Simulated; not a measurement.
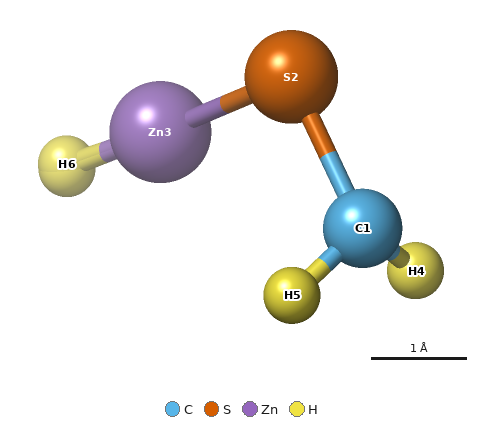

The input geometry (ball-and-stick view, seen at a tilt; atoms are numbered from 1 in the order of the input). Sticks mark near contacts. Bond lengths as drawn: C–H 1.09 Å, C–S 1.82 Å, H–H 0.05 Å, H–Zn 1.52 to 1.53 Å and S–Zn 2.17 Å.

**Run report: CH₄SZn, single-point calculation**

CH₄SZn, computed with RKS PBE0/def2-SVPD.

Some settings of this run were made unusual or wrong on purpose. The geometry comes from this level: PBE0-D4/def2-TZVP. Figures and captions count atoms from 1; the log counts them from 0 in places.

Input file
```yaml
crystal:
  periodic: [false, false, false]
  atoms:
    - {symbol: C, position_ang: [-0.921556, 0.608545, -0.282966]}
    - {symbol: S, position_ang: [-0.187233, 0.030692, 1.284537]}
    - {symbol: Zn, position_ang: [1.570270, -1.046237, 0.607104]}
    - {symbol: H, position_ang: [-1.228316, -0.223217, -0.915662]}
    - {symbol: H, position_ang: [-0.243714, 1.260558, -0.832176]}
    - {symbol: H, position_ang: [2.819114, -1.813083, 0.204916]}
    - {symbol: H, position_ang: [2.819114, -1.813083, 0.154916]}
basis:
  gaussian: {orbitals: def2-SVPD, final_grid: {core_spheres: 8, valence_spheres: 7, degree: 23}}
hamiltonian: {xc: {name: PBE0}}
output: {forces: true}
```

Run as:
```bash
dft run in.yaml --threads 4 --pin off --events-out ev --progress --plain --max-ram 10444MiB
```

Log
```
Functional definition: PBE0
  name "PBE0"
  cite "Adamo & Barone, J. Chem. Phys. 110, 6158 (1999) doi:10.1063/1.478522"
  cite "Perdew, Burke & Ernzerhof, Phys. Rev. Lett. 77, 3865 (1996) doi:10.1103/PhysRevLett.77.3865"
  parent pbe
  parameter a = 0.25
  parameter kappa = 0.804
  parameter beta = 0.06672455060314922
  exchange = (1 - a)*pbe_x(kappa = kappa, mu = beta*pi^2/3) + a*exact_x
  correlation = pbe_c(beta = beta)
1072 factors; integrals over basis functions are off by at most 9.8e-4 eV
mean field evaluation 1: about -60072.3019 eV, gradient 6.5e1 eV
mean field evaluation 2: about -59940.5403 eV, gradient 1.8e2 eV
mean field evaluation 4: about -60077.4197 eV, gradient 4.0e1 eV
mean field evaluation 8: about -60083.7739 eV, gradient 3.5e-1 eV
mean field evaluation 16: about -60083.7798 eV, gradient 1.4e-4 eV
a density is far from that of the atoms, so the factors are made again for it
1114 factors; integrals over basis functions are off by at most 1.1e-3 eV
mean field -60083.77985143 eV, -2208.0381832914 hartree, gradient 2.6e-5 eV, S^2 0.000000; 0 other end points of the search recorded, 0 dependent functions left out
the calculation of the forces begins
reference -60083.77988804 eV, -2208.0381846365 hartree; 28, 28 occupied and 85, 85 virtual orbitals, 1114 factors
Total energy: -60083.77988804 eV, -2208.0381846365 hartree
Atom 0 at    -0.921556     0.608545    -0.282966 Å, force     1.127504    -0.904155     1.912602 eV/Å
Atom 1 at    -0.187233     0.030692     1.284537 Å, force    -1.481860     1.177927    -2.205925 eV/Å
Atom 2 at     1.570270    -1.046237     0.607104 Å, force    -2.702213     1.555957     1.847650 eV/Å
Atom 3 at    -1.228316    -0.223217    -0.915662 Å, force    -0.506463    -0.201008    -0.027923 eV/Å
Atom 4 at    -0.243714     1.260558    -0.832176 Å, force    -0.031523     0.550930     0.012702 eV/Å
Atom 5 at     2.819114    -1.813083     0.204916 Å, force     1.205773    -2.511905  5743.252763 eV/Å
Atom 6 at     2.819114    -1.813083     0.154916 Å, force     2.388782     0.332253 -5744.791868 eV/Å
Dipole moment:     1.259494    -0.772119    -0.450932 e Å
```

Outcome

```json
{"quantity": "outcome", "value": "converged"}
{"quantity": "total energy", "value": "−60083.7799 eV"}
{"quantity": "SCF solution under orbital rotations", "value": "stable"}
{"quantity": "largest force (length of the vector)", "value": "5744.792 eV/Å"}
{"quantity": "dipole moment", "value": "7.42 D"}
{"quantity": "hardware", "value": "4 threads of Arm Neoverse V2, 23 GiB of memory available, shared host"}
{"quantity": "wall time", "value": "1.6 s (CPU time 5.4 s)"}
{"quantity": "peak memory", "value": "0.37 GiB"}
```

What went wrong

The input was spoiled on purpose: two atoms are placed far too close. The program still converged, but the numbers can't be taken as results for the intended system.
